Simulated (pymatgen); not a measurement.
# TiO₂: X-ray powder diffraction

Rutile (TiO₂) (space group P4₂/mnm, No. 136), a = 4.592 Å and c = 2.957 Å. What is shown is a simulation from the crystal structure: X-rays of 0.4592 Å, from 1° to 30°, kinematic theory, the atoms at rest. Lines under 1 % of the strongest are left out.

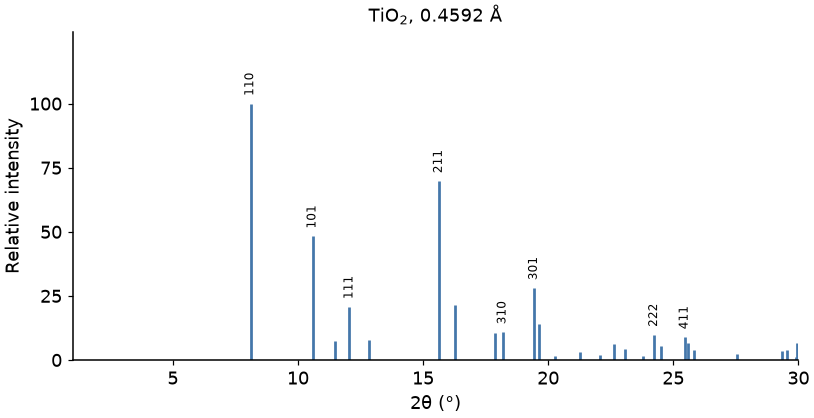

The highest line, (110), stands at 2θ = 8.11° (d = 3.247 Å). The next strongest, (211) at 15.65°, reaches 70 % of it.

The nine strongest lines:

| 2θ (°) | d (Å) | hkl | planes | relative intensity |
| --- | --- | --- | --- | --- |
| 8.11 | 3.247 | 110 | 4 | 100 |
| 10.60 | 2.486 | 101 | 8 | 48 |
| 12.05 | 2.187 | 111 | 8 | 21 |
| 15.65 | 1.687 | 211 | 16 | 70 |
| 16.26 | 1.624 | 220 | 4 | 21 |
| 17.86 | 1.479 | 002 | 2 | 11 |
| 18.19 | 1.452 | 310 | 8 | 11 |
| 19.45 | 1.359 | 301 | 8 | 28 |
| 19.65 | 1.346 | 112 | 8 | 14 |

Run time: 2.2 s on 1 thread of Arm Neoverse N1, shared host (pymatgen, X-ray powder pattern, TiO2).
